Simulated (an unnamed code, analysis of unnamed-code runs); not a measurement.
## Capture and optical transitions at V_H in MgH2 (P4_2/mnm) (+1/0)

How strongly does a change of charge at V_H couple to the lattice of MgH2 (P4_2/mnm)? We take a cell of 144 host atoms with 1 H taken out, with the states relaxed beforehand.

Main program and level: unnamed code; plane-wave PAW DFT, PBEsol; two charge states of a defect supercell on the line between their minima, with what follows for optical transitions and capture.

**1. The starting structure**

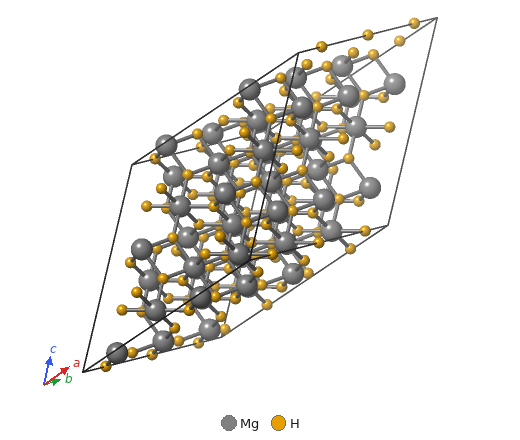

Start, viewed slightly off an axis; magnesium grey, hydrogen orange. Bonds to atoms that aren't drawn are left out. Some periodic images of atoms are drawn too.

The cell holds 143 atoms: 48 Mg and 95 H. Cell: a = 10.787 Å, b = 16.181 Å, c = 12.663 Å, α = 54.1°, β = 54.1°, γ = 71.9°. It derives from MgH2 (space group P4_2/mnm). Nearest the centre at fractional (0.473, 0.518, 0.625): Mg108 at 1.91 Å, Mg40 at 1.96 Å, Mg134 at 1.96 Å, H47 at 2.44 Å, H116 at 2.71 Å, H105 at 2.72 Å, H42 at 2.73 Å, H45 at 2.73 Å.

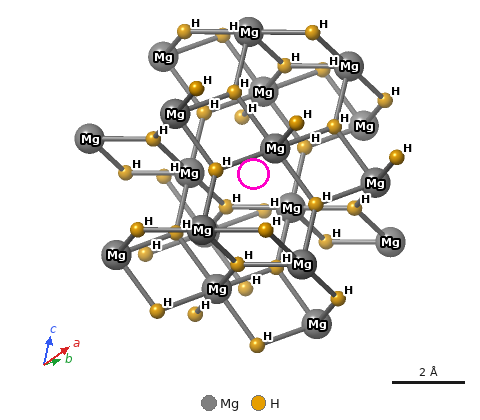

The atoms within 5 Å of the centre. A ring marks the centre wherever it is empty.

The host's dielectric constants go in as inputs: (4.16, 4.16, 4.21) for the electrons alone, (11.89, 11.89, 8.50) with the ions, from a response run on this crystal (DFPT, PBEsol) at that run's own cell.

The cell's shortest repeat is 10.8 Å.

Found beforehand by place-levels on the two relaxed states: the level (+1/0) lies 2.44 eV above the valence top of a gap of 3.47 eV (PBEsol).

**2. Charge 0 at its own minimum**

This point is the zero of the line: the relaxed structure of the state that holds the electron.

File cc1.q0_M1.l0/input.yaml:

```yaml
crystal:
  lattice:
    - [0.0, 8.95437031, 6.0154814]
    - [13.43155546, 0.0, 9.0232221]
    - [8.95437031, 8.95437031, 0.0]
  atoms:
    - { symbol: Mg, position: [0.12563269992, 0.08319644877, 0.124440865] }
    - { symbol: Mg, position: [0.37520646732, 0.24999641882, 0.37461355169] }
[... 9 atom lines left out ...]
    - { symbol: H, position: [0.27746859997, 0.31497076681, 0.12403584807] }
[... 1 atom line left out ...]
    - { symbol: Mg, position: [0.37483066889, 0.25042077284, 0.87444461358] }
[... 9 atom lines left out ...]
    - { symbol: H, position: [0.27751602907, 0.31497594743, 0.62332692323] }
[... 1 atom line left out ...]
    - { symbol: Mg, position: [0.37639163709, 0.58280929372, 0.375204748] }
[... 11 atom lines left out ...]
    - { symbol: Mg, position: [0.37632461348, 0.5827899867, 0.87349386739] }
[... 1 atom line left out ...]
    - { symbol: Mg, position: [0.24915622714, 0.49878011746, 0.75096314489] }
[... 1 atom line left out ...]
    - { symbol: H, position: [0.2528505786, 0.49762321578, 0.59797254697] }
    - { symbol: H, position: [0.22176216874, 0.35077803176, 0.87672119287] }
[... 1 atom line left out ...]
    - { symbol: H, position: [0.25094525617, 0.49907517513, 0.90188185856] }
    - { symbol: H, position: [0.02734674307, 0.48152176026, 0.87384745454] }
    - { symbol: H, position: [0.2803969429, 0.64670123811, 0.62348958205] }
[... 6 atom lines left out ...]
    - { symbol: H, position: [0.22406812853, 0.68439468589, 0.37630331568] }
[... 5 atom lines left out ...]
    - { symbol: Mg, position: [0.12602019486, 0.74976275082, 0.6243374479] }
[... 5 atom lines left out ...]
    - { symbol: H, position: [0.22402173549, 0.68442349544, 0.87432090893] }
[... 28 atom lines left out ...]
    - { symbol: H, position: [0.77646797637, 0.31596393251, 0.62352755363] }
[... 1 atom line left out ...]
    - { symbol: Mg, position: [0.8752024695, 0.58371750085, 0.37426725801] }
    - { symbol: Mg, position: [0.50025877593, 0.33339356223, -0.00028422424] }
    - { symbol: Mg, position: [0.75050558594, 0.5001098884, 0.24920467078] }
[... 2 atom lines left out ...]
    - { symbol: H, position: [0.72319341453, 0.35155497191, 0.37603611311] }
[... 2 atom lines left out ...]
    - { symbol: H, position: [0.74764065637, 0.50188327693, 0.40176518854] }
    - { symbol: H, position: [0.52808472111, 0.48164084545, 0.37232360058] }
    - { symbol: H, position: [0.77822090396, 0.64860336731, 0.12277431257] }
    - { symbol: Mg, position: [0.62398367284, 0.41776485463, 0.6243978949] }
[... 1 atom line left out ...]
    - { symbol: Mg, position: [0.50033016041, 0.3333913227, 0.49935976062] }
    - { symbol: Mg, position: [0.75047446528, 0.50011753813, 0.7494947818] }
    - { symbol: H, position: [0.49976724295, 0.33388334843, 0.8471928159] }
    - { symbol: H, position: [0.74953971674, 0.50041444761, 0.5973080278] }
[... 2 atom lines left out ...]
    - { symbol: H, position: [0.49789821126, 0.33549757449, 0.65135659623] }
[... 1 atom line left out ...]
    - { symbol: H, position: [0.52804723111, 0.48160979281, 0.87454418464] }
    - { symbol: H, position: [0.77827153224, 0.64858192792, 0.62347379058] }
[... 4 atom lines left out ...]
    - { symbol: H, position: [0.50378519121, 0.66519546546, 0.34677103908] }
[... 1 atom line left out ...]
    - { symbol: H, position: [0.72462111208, 0.68571400628, 0.37412226048] }
[... 3 atom lines left out ...]
    - { symbol: H, position: [0.52837529829, 0.81543259649, 0.37294566588] }
[... 3 atom lines left out ...]
    - { symbol: Mg, position: [0.50245265505, 0.6675103929, 0.49778997795] }
[... 5 atom lines left out ...]
    - { symbol: H, position: [0.50211908356, 0.66657579615, 0.65070802817] }
[... 2 atom lines left out ...]
    - { symbol: H, position: [0.77786075121, 0.98184688484, 0.62342975782] }
  host:
    repeats: [2, 3, 2]
    atoms:
      - { symbol: Mg, position: [0.25, 0.25, 0.25] }
      - { symbol: Mg, position: [0.75, 0.75, 0.75] }
      # ... 10 more atoms of the perfect host
basis:
  ecutwfc: 420
  xc_grid: 2
hamiltonian:
  xc: pbesol
kpoints:
  mp_grid: { grid: [1, 1, 1] }
magnetization:
  spin_polarized: true
  initial_magnetization: 1
  spin_locking: { lock_magnetization: hard }
scf:
  occupations: { method: fermi_dirac, width: 0.01 }
  max_iter: 60
output:
  forces: true
  charged_corrections:
    epsilon: [4.16, 4.16, 4.21]
    static_epsilon: [11.89, 11.89, 8.5]
    defect_position: [0.472772, 0.518152, 0.625]
  eigenvalues: true
checkpoint:
  read: "../q0_M1.relax_smeared.run"
  write: "../cc1.q0_M1.l0.run"
  compress: false
  write_wavefunctions: false
  write_every: 100000
```

Started as:

```
$ dft run input.yaml --threads 4 --pin off --max-ram 7536MiB --backend cpu --events-out ev --progress --plain --runs-dir out
```

Numbers of over 12 decimals in the logs are rounded to 6 here.

The program printed:

```text
[... repeated set-up lines and file paths are left out, and long positions are rounded to six places ...]
Engine: dft, x86_64-unknown-linux-gnu
Pseudopotentials: kind: paw
Pseudopotential: Mg, paw, valence charge 10, recommended cutoff 420 eV (normal), Mg.paw
Pseudopotential: H, paw, valence charge 1, recommended cutoff 420 eV (normal), H.paw
Functional definition: PBEsol
  exchange = pbesol_x
  correlation = pbesol_c
Crystal: 143 atoms, lattice volume = 1446.977 Å³
Basis set: ecut = 420 eV, 28237 PW (Γ), exchange–correlation on 150×240×180 points (8 copies of the dense FFT grid, shifted against one another)
Bands: 431, of which v1, the nominal top of the filled ones, is band 288 counted from 1 (287 counted from 0)
Symmetry: 1 space group operations
Space group: P1 (ITA 1), of the structure as read, at distance tolerance 1.1e-4 Å
Magnetic group: BNS 1.1 (UNI 1), of the structure as read, at distance tolerance 1.1e-4 Å
k-points: 1
Non-local potential: Mg, projectors of the file, l = 0: 3, l = 1: 2, l = 2: 1
Non-local potential: H, projectors of the file, l = 0: 2, l = 1: 1
PAW form: soft (Blöchl's): semilocal exchange-correlation on the pseudo side does not see the compensation charge
PAW frozen core: Mg, regenerated for the run's functional, and the local potential with it (the file was generated under x = pbe(κ = 0.804, μ = 0.219515), c = pbe(β = 0.066725))
PAW one-centre angular grid: Mg, 110 points (default); XC on 64 Gauss nodes
PAW one-centre angular grid: H, 110 points (default); XC on 64 Gauss nodes
Initial density: read from a saved state, or passed on in memory by an earlier SCF of this step, an earlier step, the calling program or the single point that the run made first
Starting moments: Σ|m| = 1 μB on 143 of 143 sites; this step starts from the density that it was given
Initial wavefunctions: those read from a saved state, or passed on in memory by an earlier step or the calling program
Functional: x = pbesol(κ = 0.804, μ = 0.123457), c = pbesol(β = 0.046)
SCF iter   1: F=—  HF=-93289.908632 eV  |F-HF|=—  |Δ(HF+E_count)|=         —  Δρ=5.80e-7 (↑5.64e-7 ↓5.80e-7)  dr2=1.68e-8  dr2_m=7.04e-11  M=1.000 μB ∫|m|=1.051 μB  β_m=0.30  ethr=9.21e-12  ⟨swp⟩=5.0  Hψ=2017  notcnv=0
preconditioner: auto → Resta (q_TF=auto, 2.339 Å⁻¹)  ε∞=2.9  [insulator: Δε(μ)=1.500 eV  Ē_g=9.881 eV  σ=0.010 eV  W_gap=1.00  n_scr=296 (ndim 8)  ℏωp=13.5 eV  f_vac=0.000  D(μ)=0.00/eV (n_scr^D=0)  ε∞_Penn≈2.9]
spin=Collinear: Resta preconditioning applied to the charge; magnetization (m = ρ↑ − ρ↓) channel mixes plain (no charge-response kernel on spin).
SCF iter   2: F=-93289.908632 eV  HF=-93289.908632 eV  |F-HF|=9.92e-9  |Δ(HF+E_count)|=   6.65e-9  Δρ=4.40e-7 (↑4.27e-7 ↓4.40e-7)  dr2=9.88e-9  dr2_m=4.43e-11  M=1.000 μB ∫|m|=1.051 μB  ethr=2.91e-12  ⟨swp⟩=2.0  Hψ=1444  notcnv=0
SCF 1 converged in 2 iterations: F = -93289.908632 eV  dr2 = 9.88e-9
  greatest PAW one-centre occupation: 1.000 electrons in one spin orbital (limit 2), on the Mg atom at site 133 (counted from 0), in its partial waves of l = 0
SCF converged after 2 iterations
Magnetization: 1.0000 μB (288.0000 up, 287.0000 down)
Absolute magnetization: 1.0508 μB (∫|ρ↑−ρ↓|, with the PAW one-centre terms)
Spin contamination: 0.0022 ħ² per cell (⟨S²⟩ above its minimum at these occupations)
Per-site moments (μB) at R_I (Å): [(0.000114211, 0.795411), (7.080130713171813e-5, 0.795726), (1.563378166107912e-5, 0.795333), [... 140 left out ...]
Free energy (F): -93289.908632 eV
Harris-Foulkes:  -93289.908632 eV  (|F-HF|=9.92e-9)
Internal energy: -93289.908632 eV  (E = F + TS)
E sigma→0 (E₀):  -93289.908632 eV
Fermi energy:    4.688535 (↑ 4.896445, ↓ 3.594848) eV
--- Per-component energies (eV) ---
  E_band       = -17905.586959
  E_kinetic    = 4951.315703
  E_local      = -82462.006253  (includes V_loc(G=0)·N_el)
  E_nonlocal   = 4730.791280
  E_hartree    = 29549.087710
  E_xc         = -2233.053564
  E_vxc        = -2902.298483  (∫ρ·V_xc dr)
  E_paw        = -13532.989210  (= ΣΔE_a)
  E_vpaw       = -1321.442791  (= ΣTr[D̂ρ^β])
  E_aug_tail   = -0.122199  (compensation charges beyond the density's cutoff)
  E_ewald      = -34295.757488
  E_core_change = 2.825389  (= ΣΔE_core)
  E_smearing   = -0.000000  (= −TS)
  E_closure    = -0.000000  (closes the sum)
  Σ components = -93289.908632   (vs F -93289.908632, Δ=0.00e0)
--- Forces (eV/Å), atoms counted from 1 ---
  atom   1  Mg     0.00022363     0.00043484    -0.00055278
  atom   2  Mg    -0.00056087    -0.00034990    -0.00015222
  [... 37 atoms left out ...]
  atom  40  Mg    -0.00006842    -0.00001109     0.00092373
  [... 1 atom left out ...]
  atom  42  H      0.00083000    -0.00051148    -0.00005584
  [... 2 atoms left out ...]
  atom  45  H     -0.00185984     0.00153632     0.00037317
  [... 1 atom left out ...]
  atom  47  H      0.00073329     0.00165812     0.00033925
  [... 57 atoms left out ...]
  atom 105  H     -0.00156807     0.00020372     0.00042374
  [... 2 atoms left out ...]
  atom 108  Mg     0.00020488     0.00117430     0.00035488
  [... 3 atoms left out ...]
  atom 112  H      0.00030018    -0.00120828     0.00043505
  [... 3 atoms left out ...]
  atom 116  H     -0.00046278     0.00040887    -0.00015353
  [... 7 atoms left out ...]
  atom 124  H      0.00072251     0.00060557    -0.00057775
  [... 9 atoms left out ...]
  atom 134  Mg     0.00063578    -0.00033238     0.00012273
  [... 9 atoms left out ...]
  max |Σ_I F_I| component: 1.50e-5 eV/Å
--- Band table (eV) ---
  k-point 0 ↑: bands = ["-71.3795", "-71.3486", "-71.3476", "-71.2867", [... 423 left out ...] "12.9351", "12.9524", "13.0358", "13.0766"]
  k-point 0 ↓: bands = ["-71.3606", "-71.3306", "-71.3295", "-71.2837", [... 423 left out ...] "12.9705", "12.9830", "13.0540", "13.0866"]
```

The job ended after 15 s (4 threads of Intel Xeon Platinum 8259CL at 2.50GHz (Skylake/Cascade Lake), shared host; peak memory 3.4 GiB).

**3. The two energy curves**

The two minima differ in many coordinates; the straight line between them reduces these to one, along which both energy curves can be drawn. Points beyond both ends test how harmonic the wells are.

Structures on the straight line R(λ) = R₀ + λ (R₁ − R₀), with the centre of mass held: λ = 0 is the minimum of charge 0, λ = 1 that of charge +1. Each run starts from a saved state.

One of them, charge +1, at λ = -0.4:

cc1.qp1.lm0.4/input.yaml differs from cc1.q0_M1.l0/input.yaml in the positions (at λ = -0.4) and in:

```yaml
total_charge: 1
output:
  forces: true
  charged_corrections:
    epsilon: [4.16, 4.16, 4.21]
    static_epsilon: [11.89, 11.89, 8.5]
    defect_position: [0.472772, 0.518152, 0.625]
checkpoint:
  read: "../qp1.relax_smeared.run"
  write: "../cc1.qp1.lm0.4.run"
  compress: false
  write_wavefunctions: false
  write_every: 100000
```

Left out against it: magnetization.

The program printed:

```text
[...]
Warning: checkpoint.read: the run can stay near the saved state's solution: 143 site(s) moved relative to the saved geometry (max |Δs| = 4.591e-2 fractional); [...]
[...]
Crystal: 143 atoms, lattice volume = 1446.977 Å³
Basis set: ecut = 420 eV, 28237 PW (Γ), exchange–correlation on 150×240×180 points (8 copies of the dense FFT grid, shifted against one another)
[...]
E_corr1          = +0.427826  (monopole, q²α_M/2ε̄L, of the cell on which ε is isotropic)
  F Makov-Payne    = n/a  (the rows are of the electrons' constant alone; dft place-levels tells what screens the charge)
  no potential alignment in this run, which stands beside a crystal: run the host's input off dft write-host-input, and read the two finished runs by dft place-levels (neither reads a slab, a wire or a sheet, whose cell leaves a vacuum)
--- Band table (eV) ---
[...]
[key lines of the parts left out:]
SCF converged after 7 iterations
Free energy (F): -93292.950072 eV
Fermi energy:    2.543346 eV
```

Run time: 16 s. Hardware: 4 threads; peak memory 2.2 GiB.

One of them, charge 0, moment 1, at λ = -0.4:

The input cc1.q0_M1.lm0.4/input.yaml has the atoms of cc1.qp1.lm0.4/input.yaml; these sections differ:

```yaml
magnetization:
  spin_polarized: true
  initial_magnetization: 1
  spin_locking: { lock_magnetization: hard }
checkpoint:
  read: "../q0_M1.relax_smeared.run"
  write: "../cc1.q0_M1.lm0.4.run"
  compress: false
  write_wavefunctions: false
  write_every: 100000
```

Left out against it: total_charge.

The program printed:

```text
[...]
Crystal: 143 atoms, lattice volume = 1446.977 Å³
Basis set: ecut = 420 eV, 28237 PW (Γ), exchange–correlation on 150×240×180 points (8 copies of the dense FFT grid, shifted against one another)
Bands: 431, of which v1, the nominal top of the filled ones, is band 288 counted from 1 (287 counted from 0)
Symmetry: 1 space group operations
[...]
[... 7 atoms left out ...]
  atom 116  H      0.12828252    -0.01642092     0.13941218
  [... 7 atoms left out ...]
  atom 124  H      0.07680765     0.16959767    -0.10198472
  [... 9 atoms left out ...]
  atom 134  Mg     0.28200672    -0.28107721     0.51044413
  [... 5 atoms left out ...]
  atom 140  H     -0.17429217    -0.07418000    -0.11135222
  [... 3 atoms left out ...]
  max |Σ_I F_I| component: 4.21e-6 eV/Å
--- Band table (eV) ---
[...]
[key lines of the parts left out:]
SCF converged after 7 iterations
Magnetization: 1.0000 μB (288.0000 up, 287.0000 down)
Free energy (F): -93289.760744 eV
Fermi energy:    4.078423 (↑ 4.574469, ↓ 3.310825) eV
```

Wall time 38 s (4 threads); peak memory 3.5 GiB; 2.4 min of CPU time.

Energies over each state's lowest point (eV):

| λ | Q (amu½ Å) | charge +1 | charge 0, moment 1 |
| --- | --- | --- | --- |
| -0.4 | -1.174 | 1.5516 | 0.1479 |
| 0 | 0.000 | 0.7849 | 0.0000 |
| 0.5 | 1.468 | 0.1934 | 0.1891 |
| 1 | 2.936 | 0.0000 | 0.6699 |
| 1.4 | 4.110 | 0.1229 | 1.1152 * |

A star marks a point that may lie on another electronic state: levels at the Fermi energy are partly filled, the spin density has changed much against the state's minimum, or the energy drops under the curve of the other points.

The 10 points took 4.4 min together, 18 s each at the median.

On a common scale the upper curve is charge +1 with an electron at the conduction bottom, so its minimum is set 1.03 eV (gap less level) over that of charge 0.

**4. Analysis of the line**

Each curve is fitted by a parabola E = ½ Ω² Q² through its own minimum; ħΩ is the phonon energy of the one effective mode and S = relaxation energy / ħΩ its Huang–Rhys factor.

Starred points are left out of the fits.

ΔQ = 2.936 amu½ Å, ΔR = 0.777 Å, so the mode's mass is 14.3 amu. Point groups read at 0.1 Å tolerance: 1 (lower state), 1 (upper state).

| state | ħΩ (meV) | relaxation energy (eV) | S | largest miss of the parabola (meV) |
| --- | --- | --- | --- | --- |
| charge +1 | 27.7 | 0.785 | 28.36 | 5.0 |
| charge 0, moment 1 | 25.7 | 0.670 | 26.07 | 39.0 |

The fit is rough: for the lower state it misses by up to 39 meV, the two points next to the minimum give ħΩ = 28 meV, and relaxation energy and ΔQ alone give 25 meV.

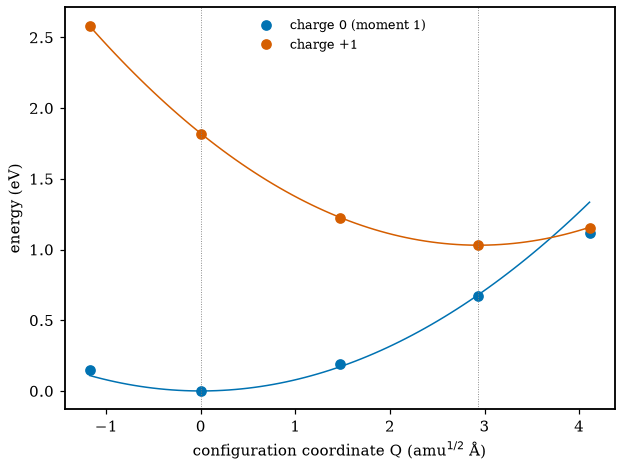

Both curves on one scale: computed points and the parabolas through each minimum. Dotted lines mark the two minima.

Move from the lower to the upper state's minimum by atom:

| atom | x (Å) | y (Å) | z (Å) | size |
| --- | --- | --- | --- | --- |
| Mg108 | -0.225 | 0.220 | 0.003 | 0.315 |
| Mg134 | 0.180 | -0.179 | 0.153 | 0.296 |
| Mg40 | 0.175 | -0.175 | -0.153 | 0.291 |
| H95 | -0.132 | 0.126 | 0.005 | 0.183 |
| H130 | 0.058 | -0.058 | 0.155 | 0.175 |
| H46 | 0.061 | -0.057 | -0.151 | 0.173 |
| Mg39 | -0.089 | 0.088 | 0.021 | 0.127 |
| Mg87 | -0.087 | 0.086 | -0.021 | 0.124 |
| H112 | 0.052 | -0.081 | 0.075 | 0.122 |
| H116 | 0.074 | -0.046 | 0.074 | 0.114 |
| H113 | 0.040 | -0.062 | -0.061 | 0.096 |
| H105 | 0.059 | -0.036 | -0.061 | 0.092 |

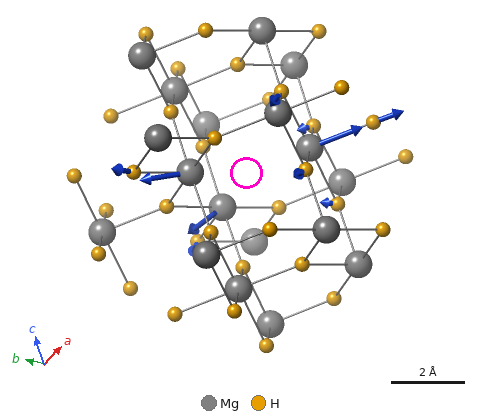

Move from the lower to the upper state's minimum as arrows, the longest 0.315 Å. Atoms within 5 Å of the centre. A ring marks the centre wherever it is empty.

(Part 1 of 3 ends here.)

[Logs are printed without paths, hosts, clocks, repeated set-up lines and the standing remarks that a program may print on its own settings, such as how far it seeks lower states.]

[Hosts, paths, dates, database ids (printed as entryN), source tags and the programs' standing remarks are cut or masked in the printed files.]

[For some hosts the program warned that the k-mesh of the response run may be too coarse for force constants and the static dielectric constant; such warnings are not shown here.]
